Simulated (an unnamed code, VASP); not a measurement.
# Te (Tellurium) in two plane-wave programs, part 2 of 2

Wanted: the spread between two codes on one cell, functional and k mesh.  The cell comes out of the VASP series on this material, whose earlier steps may have relaxed, scaled or displaced it; both programs get it as it stands.

VASP 6.6.1 and the unnamed code.

So far. Step 3 (VASP: band structure, r2SCAN): The run ends at a pressure of 0.00 GPa, with forces up to 0.0045 eV/Å.

### 6. VASP: single point, r2SCAN

Level of this step: r2SCAN; plane waves and PAW (Te) (VASP).

A single point gives forces, pressure and levels at one fixed geometry, so differences don't come from the geometry; what else differs is listed under the comparison.

The input, INCAR:

```
SYSTEM = Te
PREC = Accurate
ENCUT = 400
EDIFF = 1E-06
NELM = 100
ISMEAR = -5
SIGMA = 0.05
LREAL = .FALSE.
ALGO = Normal
METAGGA = R2SCAN
LASPH = .TRUE.
NBANDS = 22
LORBIT = 11
LWAVE = .FALSE.
LCHARG = .FALSE.
KPAR = 2
NEDOS = 2001
```

The input, POSCAR:

```
Te
1.0
    4.6053105293      0.0000000000      0.0000000000
   -2.3026552646      3.9883159107      0.0000000000
    0.0000000000      0.0000000000      5.9185311832
Te
3
Direct
    0.2547234923      0.0000000000      0.3333333333
    0.0000000000      0.2547234923      0.6666666667
    0.7452765077      0.7452765077      0.0000000000
```

The input, KPOINTS:

```
Automatic mesh
0
Gamma
7 7 5
0 0 0
```

The projector-augmented-wave data sets are Te (PBE family, release 64).

The run is started by

```
mpirun -np 2 vasp_std
```

Numbers of over 12 decimals in the logs are rounded to 6 here.

Output:

```text
[banner, memory and clock lines left out]
running    2 mpi-ranks, on    1 nodes
[...]
[... a notice as in an earlier step ...]

 LDA part: xc-table for (None), standard interpolation
 POSCAR, INCAR and KPOINTS ok, starting setup
[...]
entering main loop
       N       E                     dE             d eps       ncg     rms          rms(c)
DAV:   1    -0.945687629724E+01   -0.94569E+01   -0.54380E+03  1408   0.539E+02
DAV:   2    -0.753431512909E+02   -0.65886E+02   -0.62794E+02  1728   0.104E+02
DAV:   3    -0.792619263491E+02   -0.39188E+01   -0.38880E+01  1768   0.258E+01
DAV:   4    -0.793225776216E+02   -0.60651E-01   -0.60643E-01  1762   0.382E+00
[...]
DAV:  10    -0.762436754003E+02   -0.17168E-03   -0.17783E-04  1576   0.685E-02    0.293E-02
DAV:  11    -0.762436980594E+02   -0.22659E-04   -0.32112E-05  1736   0.293E-02    0.703E-03
DAV:  12    -0.762436973205E+02    0.73893E-06   -0.19519E-06  1546   0.706E-03
   1 F= -.76243697E+02 E0= -.76243697E+02  d E =0.000000E+00
```

OUTCAR, selected parts (step 6):

```text
  Total        0.0045716      0.0045716     -0.0290031      0.0000000      0.0000000     -0.0000000
  in kB        0.0673778      0.0673778     -0.4274576      0.0000000      0.0000000     -0.0000000
  external PRESSURE =      -0.0975674 kB  Pullay stress =       0.0000000 kB

 POSITION                                       TOTAL-FORCE (eV/Angst)
 -----------------------------------------------------------------------------------
      1.17308      0.00000      1.97284         0.010934     -0.000000      0.000000
     -0.58654      1.01592      3.94569        -0.005467      0.009469      0.000000
      1.71611      2.97240      0.00000        -0.005467     -0.009469      0.000000
 -----------------------------------------------------------------------------------
    total drift:                                0.000001      0.000001      0.000000

  FREE ENERGIE OF THE ION-ELECTRON SYSTEM (eV)
  ---------------------------------------------------
  free  energy   TOTEN  =       -76.2436973205 eV

  energy  without entropy=      -76.2436973205  energy(sigma->0) =      -76.24369732

[... 1 part as in an earlier step ...]

[... 2 further parts left out ...]
[key lines of the parts left out:]
E-fermi :   4.8292
```

The run ends at a pressure of -0.01 GPa, with forces up to 0.011 eV/Å.

### 7. The unnamed code: single point, r2SCAN

The same cell, functional, mesh and smearing now go to the unnamed code, which takes its cutoff from its data sets.

The cell comes out of the VASP series on this material, whose earlier steps may have relaxed, scaled or displaced it; both programs get it as it stands.

The input, input.yaml:

```yaml
crystal:
  lattice:
    - [4.6053105293, 0.0, 0.0]
    - [-2.3026552646, 3.9883159107, 0.0]
    - [0.0, 0.0, 5.9185311832]
  atoms:
    - { symbol: Te, position: [0.2547234923, 0.0, 0.3333333333] }
    - { symbol: Te, position: [0.0, 0.2547234923, 0.6666666667] }
    - { symbol: Te, position: [0.7452765077, 0.7452765077, 0.0] }
hamiltonian:
  xc: r2scan
  pseudopotentials: { kind: paw }
kpoints:
  mp_grid: { grid: [7, 7, 5] }
scf:
  occupations: { method: tetrahedron }
output:
  forces: true
  stress: true
```

The run is started by

```
dft run input.yaml --threads 2 --pin off --max-ram 4608MiB --backend cpu --events-out ev --progress --plain --runs-dir out
```

Output:

```text
Warning: output.forces, output.stress, relax.cell or npt_langevin: where a Kohn–Sham band that disperses or a degenerate level is filled in part under the method tetrahedron, the forces or the stress that this run publishes need not agree with its energy (scf.occupations.method in the input reference, under Limitations); prefer a smearing scheme for the forces or the stress
[...]
k-point 0: bands = [... 20 lower, 4.6411, 5.9469, 5.9469, 6.9466, 8.8473, 8.8473, 9.3813, 13.0764, ... 1 higher]
  k-point 1: bands = [... 20 lower, 4.9327, 5.9945, 6.0727, 6.8555, 8.6428, 8.6768, 9.0847, 12.8548, ... 1 higher]
  k-point 2: bands = [... 20 lower, 4.9362, 6.2225, 6.2520, 6.5950, 8.4137, 8.4692, 8.6248, 12.4258, ... 1 higher]
  k-point 31: bands = [... 20 lower, 3.2532, 6.0428, 7.0341, 7.4462, 8.5395, 9.4822, 9.9278, 13.3328, ... 1 higher]
[key lines of the parts left out:]
SCF converged after 7 iterations
Free energy (F): -20984.468220 eV
Fermi energy:    7.446162 eV
P = ⅓ Tr σ = -0.0345 GPa (-0.345 kbar)
```

Run time: 7.1 s. Hardware: 2 threads of Intel Xeon Platinum 8375C at 2.90GHz (Ice Lake), shared host; peak memory 0.64 GiB; 14 s of CPU time.

The run ends at a pressure of -0.03 GPa, with forces up to 0.019 eV/Å.

### 8. Side by side

The two programs side by side:

| quantity | unnamed code | VASP | difference |
| --- | --- | --- | --- |
| pressure (GPa) | -0.03 | -0.01 | -0.02 |
| gap on the k mesh (eV) | 0.968 | 0.956 | +0.012 |

At this near-relaxed geometry the largest component of a force difference is 30 meV/Å. The unnamed code's pressure holds a Pulay correction of 0.02 GPa; VASP's holds none.

### 9. Looking for the cause

The difference is large enough to ask for its cause, so further runs change the set-up of one program at a time, as the table lists.

| run | r.m.s. force difference (meV/Å) |
| --- | --- |
| as above | 18 |
| cores kept as stored, as VASP does | 17 |
| unnamed code's all-electron LAPW method | 21 |
| unnamed code's larger PAW set (cutoff 430 eV) | 19 |
| norm-conserving potentials (cutoff 1230 eV) | 23 |

Wall times of the further runs, in the table's order: the unnamed code 7 s, the unnamed code 23 s, the unnamed code 5.6 s and the unnamed code 23 s, on 2 threads of Intel Xeon Platinum 8375C at 2.90GHz (Ice Lake), shared host.

### 10. The unnamed code: band structure, r2SCAN, spin-orbit coupling

The same path points are solved in both programs, so levels can be compared one by one.

The cell comes out of the VASP series on this material, whose earlier steps may have relaxed, scaled or displaced it; both programs get it as it stands.

The input, input.yaml:

```yaml
crystal:
  lattice:
    - [4.6053105293, 0.0, 0.0]
    - [-2.3026552646, 3.9883159107, 0.0]
    - [0.0, 0.0, 5.9185311832]
  atoms:
    - { symbol: Te, position: [0.2547234923, 0.0, 0.3333333333] }
    - { symbol: Te, position: [0.0, 0.2547234923, 0.6666666667] }
    - { symbol: Te, position: [0.7452765077, 0.7452765077, 0.0] }
hamiltonian:
  xc: r2scan
  pseudopotentials: { kind: paw_fr }
magnetization:
  noncollinear: true
  spin_orbit: true
kpoints:
  mp_grid: { grid: [4, 4, 3] }
  band_path:
    path:
      - [0.0, 0.0, 0.0]
      - [0.13333, 0.0, 0.0]
      - [0.3, 0.0, 0.0]
      - [0.46667, 0.0, 0.0]
      - [0.46667, 0.06667, 0.0]
      - [0.41111, 0.17778, 0.0]
      - [0.35556, 0.28889, 0.0]
      - [0.28889, 0.28889, 0.0]
      - [0.17778, 0.17778, 0.0]
      - [0.06667, 0.06667, 0.0]
      - [0.0, 0.0, 0.03333]
      - [0.0, 0.0, 0.2]
      - [0.0, 0.0, 0.36667]
      - [0.0, 0.0, 0.5]
      - [0.16667, 0.0, 0.5]
      - [0.3, 0.0, 0.5]
      - [0.46667, 0.0, 0.5]
      - [0.46667, 0.06667, 0.5]
      - [0.41111, 0.17778, 0.5]
      - [0.35556, 0.28889, 0.5]
      - [0.33333, 0.33333, 0.5]
      - [0.28889, 0.28889, 0.5]
      - [0.17778, 0.17778, 0.5]
      - [0.06667, 0.06667, 0.5]
      - [0.5, 0.0, 0.46667]
      - [0.5, 0.0, 0.3]
      - [0.5, 0.0, 0.13333]
      - [0.33333, 0.33333, 0.0]
      - [0.33333, 0.33333, 0.16667]
      - [0.33333, 0.33333, 0.33333]
      - [0.33333, 0.33333, 0.46667]
      - [0.33333, 0.33333, 0.5]
    npoints: 1
scf:
  occupations: { method: gaussian, width: 0.05 }
  n_extra_bands: 14
output:
  forces: true
  stress: true
  eigenvalues: true
  write_density: true
  write_potential: true
  elf: true
  volumetric_format: npy
```

Output:

```text
[...]
non-collinear run that drives no moment, with spin-orbit: no starting moment large enough to seed its density (crystal.atoms[].spin), no starting occupations that ask for one, no magnetisation constraint and no magnetic field, so the semilocal B_xc is pinned to zero
Crystal: 3 atoms, lattice volume = 108.708 Å³
[...]
k-point 0: bands = [... 44 lower, 5.9731, 5.9731, 6.9435, 6.9435, 8.5624, 8.5624, 9.0562, 9.0562, ... 10 higher]
  k-point 1: bands = [... 44 lower, 6.1546, 6.2872, 6.6199, 6.7666, 8.3250, 8.3563, 8.5056, 8.7363, ... 10 higher]
  k-point 2: bands = [... 44 lower, 6.2896, 6.5617, 6.7085, 6.8518, 8.8071, 8.8720, 9.0513, 9.0887, ... 10 higher]
  k-point 8: bands = [... 44 lower, 6.5520, 6.6917, 7.2574, 7.4300, 8.6444, 8.7407, 9.5379, 9.5828, ... 10 higher]
[key lines of the parts left out:]
SCF converged after 7 iterations
Magnetization: |M| = 0.0000 μB,  M = (+0.0000, +0.0000, +0.0000) μB
Free energy (F): -20950.299212 eV
Fermi energy:    7.880006 eV
P = ⅓ Tr σ = 0.2909 GPa (2.909 kbar)
```

Run time: 26 s. Hardware: 2 threads; peak memory 0.97 GiB.

### 11. VASP: band structure, r2SCAN, spin-orbit coupling

The same cell, functional, mesh and smearing now go to VASP, with its own data sets and cutoff.

The input, INCAR:

```
SYSTEM = Te
PREC = Accurate
ENCUT = 400
EDIFF = 1E-06
NELM = 100
ISMEAR = 0
SIGMA = 0.05
LREAL = .FALSE.
ALGO = Normal
METAGGA = R2SCAN
LASPH = .TRUE.
LNONCOLLINEAR = .TRUE.
MAGMOM = 0 0 0 0 0 0 0 0 0
NBANDS = 30
GGA_COMPAT = .FALSE.
LSORBIT = .TRUE.
LORBIT = 11
LWAVE = .FALSE.
LCHARG = .FALSE.
KPAR = 2
```

POSCAR is that of step 6.

The input, KPOINTS:

```
Automatic mesh
0
Gamma
4 4 3
0 0 0
```

The input, KPOINTS_OPT:

```
Line mode
16
Line-mode
Reciprocal
  0.00000000   0.00000000   0.00000000 GAMMA
  0.50000000   0.00000000   0.00000000 M

  0.50000000   0.00000000   0.00000000 M
  0.33333333   0.33333333   0.00000000 K

  0.33333333   0.33333333   0.00000000 K
  0.00000000   0.00000000   0.00000000 GAMMA

  0.00000000   0.00000000   0.00000000 GAMMA
  0.00000000   0.00000000   0.50000000 A

  0.00000000   0.00000000   0.50000000 A
  0.50000000   0.00000000   0.50000000 L

  0.50000000   0.00000000   0.50000000 L
  0.33333333   0.33333333   0.50000000 H

  0.33333333   0.33333333   0.50000000 H
  0.00000000   0.00000000   0.50000000 A

  0.50000000   0.00000000   0.50000000 L
  0.50000000   0.00000000   0.00000000 M

  0.33333333   0.33333333   0.00000000 K
  0.33333333   0.33333333   0.50000000 H
```

The run is started by

```
mpirun -np 2 vasp_ncl
```

Output:

```text
[... set-up lines as in an earlier step ...]
 entering main loop
       N       E                     dE             d eps       ncg     rms          rms(c)
DAV:   1     0.130446955000E+01    0.13045E+01   -0.56185E+03   660   0.797E+02
DAV:   2    -0.740024577992E+02   -0.75307E+02   -0.72070E+02   870   0.141E+02
DAV:   3    -0.795345150770E+02   -0.55321E+01   -0.54856E+01   818   0.405E+01
DAV:   4    -0.796314507040E+02   -0.96936E-01   -0.96908E-01   786   0.639E+00
[...]
DAV:  12    -0.765534486482E+02   -0.64885E-05   -0.45873E-06   868   0.163E-02    0.103E-02
DAV:  13    -0.765534506648E+02   -0.20165E-05   -0.41188E-06   696   0.159E-02    0.666E-03
DAV:  14    -0.765534506898E+02   -0.25056E-07   -0.18244E-07   396   0.285E-03
   1 F= -.76553451E+02 E0= -.76553451E+02  d E =-.363138E-17  mag=     0.0000     0.0000    -0.0000
 Start KPOINTS_OPT (optional k-point list driver)
k-point batch [1-11\144]
       N       E                     dE             ncg
DAV:   1     0.867697544279E+03    0.56485E+02      660
DAV:   2    -0.225520668192E+02   -0.89025E+03      850
DAV:   3    -0.935736532549E+02   -0.71022E+02      802
DAV:   4    -0.949783282452E+02   -0.14047E+01      846
DAV:   5    -0.949979176736E+02   -0.19589E-01      780
DAV:   6    -0.949985651947E+02   -0.64752E-03      854
DAV:   7    -0.949985749297E+02   -0.97351E-05      782
DAV:   8    -0.949985751972E+02   -0.26742E-06      582
[...]
k-point batch [144-144\144]
       N       E                     dE             ncg
DAV:   1     0.466590053368E+04   -0.43214E+03       60
DAV:   2     0.459404424763E+04   -0.71856E+02       88
DAV:   3     0.458896765737E+04   -0.50766E+01       72
DAV:   4     0.458885971713E+04   -0.10794E+00       80
DAV:   5     0.458885870339E+04   -0.10137E-02       66
DAV:   6     0.458885867319E+04   -0.30208E-04       80
DAV:   7     0.458885867242E+04   -0.76768E-06       60
```

Hardware: 2 MPI ranks of AMD EPYC 7R43 (Zen 3), shared host.

OUTCAR, selected parts (step 11):

```text
  Total        0.2456664      0.2456664      0.1742531      0.0000000      0.0000000      0.0000000
  in kB        3.6207117      3.6207117      2.5681989      0.0000000      0.0000000      0.0000000
  external PRESSURE =       3.2698741 kB  Pullay stress =       0.0000000 kB

 POSITION                                       TOTAL-FORCE (eV/Angst)
 -----------------------------------------------------------------------------------
      1.17308      0.00000      1.97284         0.049331     -0.000000      0.000000
     -0.58654      1.01592      3.94569        -0.024665      0.042721     -0.000000
      1.71611      2.97240      0.00000        -0.024665     -0.042721     -0.000000
 -----------------------------------------------------------------------------------
    total drift:                               -0.000000     -0.000000     -0.000000

  FREE ENERGIE OF THE ION-ELECTRON SYSTEM (eV)
  ---------------------------------------------------
  free  energy   TOTEN  =       -76.5534506898 eV

  energy  without entropy=      -76.5534506898  energy(sigma->0) =      -76.55345069

 magnetization (x)
# of ion       s       p       d       tot
------------------------------------------
    1       -0.000   0.000   0.000  -0.000
    2        0.000  -0.000  -0.000   0.000
    3        0.000  -0.000  -0.000   0.000
--------------------------------------------------
tot          0.000  -0.000  -0.000   0.000

 magnetization (y)
# of ion       s       p       d       tot
------------------------------------------
    1       -0.000   0.000  -0.000  -0.000
    2       -0.000   0.000   0.000  -0.000
    3        0.000  -0.000  -0.000   0.000
--------------------------------------------------
tot         -0.000   0.000  -0.000   0.000

 magnetization (z)
# of ion       s       p       d       tot
------------------------------------------
    1        0.000   0.000   0.000   0.000
    2        0.000   0.000  -0.000  -0.000
    3        0.000   0.000  -0.000  -0.000
--------------------------------------------------
tot          0.000   0.000   0.000   0.000

[... 1 part as in an earlier step ...]

[... 2 further parts left out ...]
[key lines of the parts left out:]
E-fermi :   5.1002
```

The run ends at a pressure of 0.33 GPa, with forces up to 0.049 eV/Å.

### 12. Comparison

What differs besides the data sets and the points named for the pairs above, as far as they apply: spin-orbit coupling enters by fully relativistic files in the unnamed code and inside the spheres in VASP; the data sets hold 48 valence electrons in the unnamed code (fully relativistic PAW (standard-fr) files) and 18 in VASP. Total energies have different zeros and are not compared.

Compared:

| quantity | unnamed code | VASP | difference |
| --- | --- | --- | --- |
| pressure (GPa) | 0.29 | 0.33 | -0.04 |
| gap over the path points (eV) | 0.324 | 0.292 | +0.031 |

Forces (eV/Å; atoms numbered as in POSCAR):

| atom | unnamed code x, y, z | VASP x, y, z |
| --- | --- | --- |
| Te1 | 0.013, 0.000, 0.000 | 0.049, 0.000, 0.000 |
| Te2 | -0.007, 0.012, 0.000 | -0.025, 0.043, 0.000 |
| Te3 | -0.007, -0.012, 0.000 | -0.025, -0.043, 0.000 |

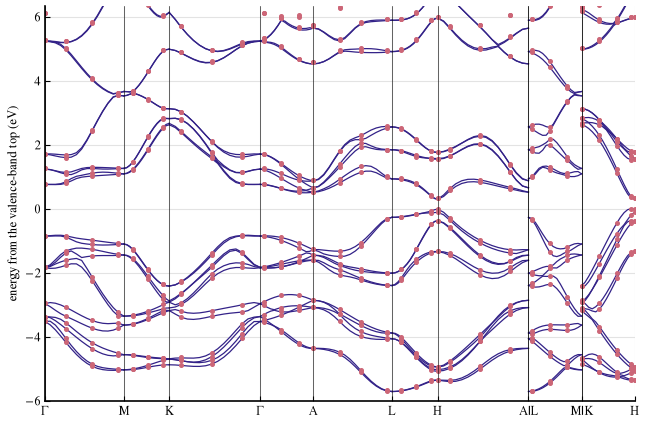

Bands from VASP (lines) and levels from the unnamed code (dots). Dots without a line are higher empty bands that the VASP plot leaves out.

Levels at points of the path, from each program's valence-band top (eV; 8 filled, then empty):

| k (reciprocal lattice) | unnamed code | VASP |
| --- | --- | --- |
| 0.000 0.000 0.000 | -2.96 -2.96 -1.84 -1.84 -1.82 -1.82 -0.85 -0.85 0.76 0.76 1.26 1.26 1.71 1.71 | -2.97 -2.97 -1.85 -1.85 -1.84 -1.84 -0.85 -0.85 0.76 0.76 1.24 1.24 1.71 1.71 |
| 0.133 0.000 0.000 | -3.36 -3.07 -1.77 -1.60 -1.38 -1.31 -0.89 -0.84 0.81 0.85 1.10 1.15 1.60 1.68 | -3.36 -3.08 -1.77 -1.61 -1.38 -1.32 -0.89 -0.85 0.79 0.84 1.08 1.13 1.59 1.68 |
| 0.300 0.000 0.000 | -3.73 -3.49 -2.25 -2.13 -1.48 -1.27 -1.12 -0.98 1.03 1.12 1.27 1.30 2.43 2.45 | -3.74 -3.50 -2.25 -2.14 -1.48 -1.27 -1.12 -0.98 1.02 1.11 1.26 1.29 2.43 2.45 |
| 0.467 0.000 0.000 | -3.73 -3.57 -3.35 -3.24 -1.46 -1.42 -1.11 -1.08 1.09 1.12 1.26 1.27 3.56 3.56 | -3.73 -3.58 -3.35 -3.25 -1.46 -1.43 -1.12 -1.09 1.07 1.10 1.25 1.26 3.54 3.54 |
| 0.467 0.067 0.000 | -3.61 -3.60 -3.34 -3.32 -1.59 -1.55 -1.28 -1.26 1.22 1.24 1.47 1.47 3.60 3.62 | -3.61 -3.60 -3.35 -3.33 -1.59 -1.56 -1.28 -1.27 1.21 1.23 1.46 1.46 3.60 3.61 |
| 0.411 0.178 0.000 | -3.46 -3.43 -3.25 -3.20 -2.20 -2.11 -1.91 -1.90 1.84 1.88 2.24 2.26 3.41 3.41 | -3.46 -3.43 -3.26 -3.21 -2.20 -2.12 -1.92 -1.91 1.83 1.86 2.24 2.25 3.41 3.41 |
| 0.356 0.289 0.000 | -3.25 -3.19 -3.12 -3.00 -2.84 -2.71 -2.37 -2.37 2.52 2.56 2.81 2.82 3.13 3.14 | -3.26 -3.20 -3.13 -3.00 -2.84 -2.72 -2.38 -2.37 2.51 2.55 2.80 2.81 3.14 3.14 |
| 0.289 0.289 0.000 | -3.39 -3.20 -2.99 -2.94 -2.67 -2.63 -2.29 -2.27 2.38 2.42 2.79 2.79 3.02 3.02 | -3.40 -3.21 -2.99 -2.94 -2.67 -2.64 -2.29 -2.28 2.37 2.41 2.78 2.78 3.02 3.03 |
| 0.178 0.178 0.000 | -3.36 -3.19 -2.17 -2.03 -1.84 -1.77 -1.44 -1.38 1.58 1.63 1.75 1.78 2.09 2.10 | -3.37 -3.19 -2.17 -2.04 -1.84 -1.77 -1.45 -1.39 1.57 1.62 1.73 1.76 2.10 2.10 |
| 0.067 0.067 0.000 | -3.23 -3.00 -1.83 -1.69 -1.40 -1.36 -0.84 -0.84 0.78 0.79 1.14 1.15 1.61 1.69 | -3.23 -3.01 -1.84 -1.70 -1.40 -1.36 -0.84 -0.84 0.77 0.78 1.12 1.13 1.61 1.69 |

The forces differ by 21 meV/Å r.m.s., which is 72.8 % of the r.m.s. force of 0.03 eV/Å (both taken over all components). Among the levels compared (up to four filled and three empty ones at each point), filled levels agree within 19 meV and empty ones within 31 meV. The unnamed code's pressure holds a Pulay correction of 0.02 GPa; VASP's holds none.

### 13. What moves the difference

The difference is large enough to ask for its cause, so further runs change the set-up of one program at a time, as the table lists.

| run | r.m.s. force difference (meV/Å) |
| --- | --- |
| as above | 21 |
| cores kept as stored, as VASP does | 20 |
| unnamed code's larger PAW set (cutoff 430 eV) | 22 |
| norm-conserving potentials (cutoff 1230 eV) | 13 |

Wall times of the further runs, in the table's order: the unnamed code 24 s, the unnamed code 23 s and the unnamed code 84 s, on 2 threads of Intel Xeon Platinum 8375C at 2.90GHz (Ice Lake), shared host.

### 14. Outcome

```json
{
 "r.m.s. force difference (band structure, r2SCAN)": "17 meV/Å",
 "r.m.s. force difference (single point, r2SCAN)": "18 meV/Å",
 "r.m.s. force difference (band structure, r2SCAN, spin-orbit coupling)": "21 meV/Å"
}
```

The r.m.s. force difference is 21 meV/Å (band structure, r2SCAN, spin-orbit coupling), beyond the 12 meV/Å picked in this series as the mark of a large difference. For band structure, r2SCAN: no further run halves the r.m.s. force difference; only the unnamed code's side was varied, and the unnamed code's runs with other potentials lie closer to each other than to VASP, which for this quantity points to VASP's side; this was not tested here. The all-electron run, which needs no data set, lies 21 meV/Å from VASP, against 17 for the unnamed code's PAW result. For single point, r2SCAN: no further run halves the r.m.s. force difference; only the unnamed code's side was varied, and the unnamed code's runs with other potentials lie closer to each other than to VASP, which for this quantity points to VASP's side; this was not tested here. The all-electron run, which needs no data set, lies 21 meV/Å from VASP, against 18 for the unnamed code's PAW result. For band structure, r2SCAN, spin-orbit coupling: norm-conserving potentials (cutoff 1230 eV) cuts the r.m.s. force difference from 21 to 13 meV/Å; whether that points to the cause isn't shown, since only the unnamed code's side was varied. Differences of this kind measure data sets and numerical settings, not the functional's error against experiment.

[Lines on the potential files, build, host, timing and source positions are cut from VASP's logs without a mark.]

[Logs are printed without paths, hosts, clocks, repeated set-up lines and the standing remarks that a program may print on its own settings, such as how far it seeks lower states.]

[Hosts, paths, dates, database ids (printed as entryN), source tags and the programs' standing remarks are cut or masked in the printed files.]
